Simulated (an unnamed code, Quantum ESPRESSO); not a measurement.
Consider BaO, space group P6_3/mmc.

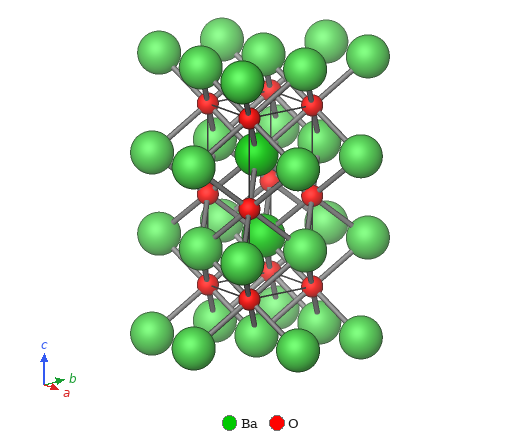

The structure (barium green, oxygen red). Some periodic images of atoms are drawn too.

```
Ba O
1.0
     3.71958    0.00000    0.00000
    -1.85979    3.22125    0.00000
     0.00000    0.00000    6.48914
Ba O
2 2
Direct
  0.33333 0.66667 0.25000
  0.66667 0.33333 0.75000
  0.00000 0.00000 0.50000
  0.00000 0.00000 0.00000
```

Level of theory: DFT LDA, scalar-relativistic, plane waves, PseudoDojo norm-conserving pseudopotentials, in Quantum ESPRESSO 8.0 development, patched. Run with cutoff 84 Ry, 9×9×6 k-mesh, fixed occupations, acoustic sum rule “crystal”.

Degenerate modes summed, no LO-TO term.

Q: Give the infrared spectrum at this level of theory.

4 atoms give 9 optical modes at Γ; symmetry groups them and decides which can show, and 2 distinct lines are stronger than 1 % of the strongest. The crystal has an inversion centre, so only odd (u) modes absorb infrared light. The infrared spectrum is led by the line at 232 cm⁻¹ (E1u), followed by 156 (A2u).

Lines of the infrared spectrum (strongest = 100):

```
position (cm⁻¹)  lines merged  label  IR intensity, relative
             89             2    E2g                     0.0
            156             1    A2u                      74
            175             1    B1g                     0.0
            180             2    E2u                     0.0
            232             2    E1u                     100
            439             1    B2u                     0.0
```

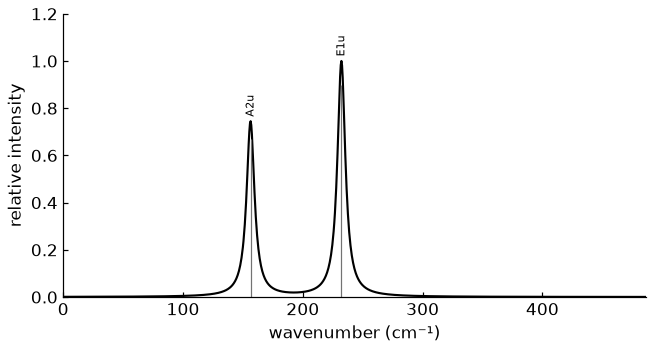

The infrared spectrum, broadened with Lorentzians of width 8 cm⁻¹; bars mark the lines.

Wall times in the study that this comes from, which may hold more runs than are used here (LDA, BaO, 4 atoms, k-mesh 9×9×6, cutoff 84 Ry), on shared hosts:

| program | run | hardware | wall time |
| --- | --- | --- | --- |
| Quantum ESPRESSO's pw.x | SCF | 16 MPI ranks of Arm Neoverse V2 | 17 s |
| Quantum ESPRESSO's ph.x | phonons by linear response | 16 MPI ranks of Arm Neoverse V2 | 14 min |
| Quantum ESPRESSO's dynmat.x | zone-centre modes, IR and Raman | 1 thread of Arm Neoverse V2 | 0.47 s |

Each time is that of one step. Some steps read the files of earlier runs, which need not all be listed here.

[Host names and launcher messages were left out of these logs when they were recorded.]

[Logs are printed without paths, hosts, clocks, repeated set-up lines and the standing remarks that a program may print on its own settings, such as how far it seeks lower states.]

[Hosts, paths, dates, database ids (printed as entryN), source tags and the programs' standing remarks are cut or masked in the printed files.]
